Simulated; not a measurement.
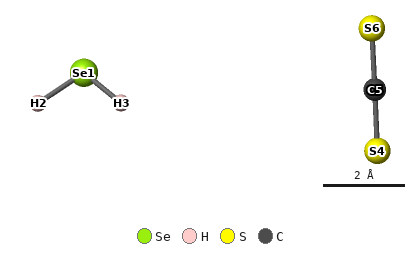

Figure 1. The structure (ball-and-stick view, seen at a tilt; atoms are numbered from 1 in the order of the input). Bond lengths as drawn: C–S 1.55 Å and H–Se 1.47 Å.

# Single-point calculation of CH2S2Se

The run: single-point calculation of CH2S2Se. Method and program: RKS PBE-D4/def2-TZVPPD.

The geometry: rigid move from PBE0-D4/def2-TZVP.

## What the program printed
```
Functional definition: PBE
  name "PBE"
  cite "Perdew, Burke & Ernzerhof, Phys. Rev. Lett. 77, 3865 (1996) doi:10.1103/PhysRevLett.77.3865"
  parent pbe
  parameter kappa = 0.804
  parameter beta = 0.06672455060314922
  exchange = pbe_x(kappa = kappa, mu = beta*pi^2/3)
  correlation = pbe_c(beta = beta)
1351 factors; their error is unknown
mean field evaluation 1: about -88063.6876 eV, gradient 5.6e1 eV
mean field evaluation 2: about -88030.5395 eV, gradient 1.1e2 eV
mean field evaluation 4: about -88070.7087 eV, gradient 4.7e0 eV
mean field evaluation 8: about -88070.7583 eV, gradient 5.2e-2 eV
mean field evaluation 16: about -88070.7273 eV, gradient 5.1e-5 eV
mean field -88070.72727343 eV, -3236.5395308157 hartree, gradient 5.1e-5 eV, S^2 0.000000; 0 other end points of the search recorded, 0 dependent functions left out
reference -88070.72736602 eV, -3236.5395342181 hartree; 37, 37 occupied and 193, 193 virtual orbitals, 1351 factors
Total energy: -88070.82435887 eV, -3236.5430986395 hartree
```

This output came from the following input.

## Input
```yaml
crystal:
  periodic: [false, false, false]
  atoms:
    - {symbol: Se, position_ang: [0.638538, -0.191773, -1.756658]}
    - {symbol: H, position_ang: [-0.045336, -0.528643, -3.010950]}
    - {symbol: H, position_ang: [-0.558293, 0.487511, -1.250377]}
    - {symbol: S, position_ang: [-1.280915, -0.674879, 5.995513]}
    - {symbol: C, position_ang: [-0.033805, 0.225008, 5.824732]}
    - {symbol: S, position_ang: [1.213411, 1.125778, 5.644339]}
basis:
  gaussian: {orbitals: "def2-TZVPPD.json"}
hamiltonian: {xc: pbe, dispersion: d4}
```

Run as:
```bash
dft run in.yaml --threads 4 --pin off --events-out ev --progress --plain --max-ram 9574MiB
```

## Key numbers

| quantity | value |
| --- | --- |
| outcome | converged |
| total energy | −88070.8244 eV |
| mean-field energy | −88070.7274 eV |
| dispersion energy | −0.0970 eV |
| SCF solution under orbital rotations | stable |
| hardware | 4 threads of Arm Neoverse V2, 23 GiB of memory available, shared host |
| wall time | 1.6 s (CPU time 5.8 s) |
| peak memory | 0.47 GiB |
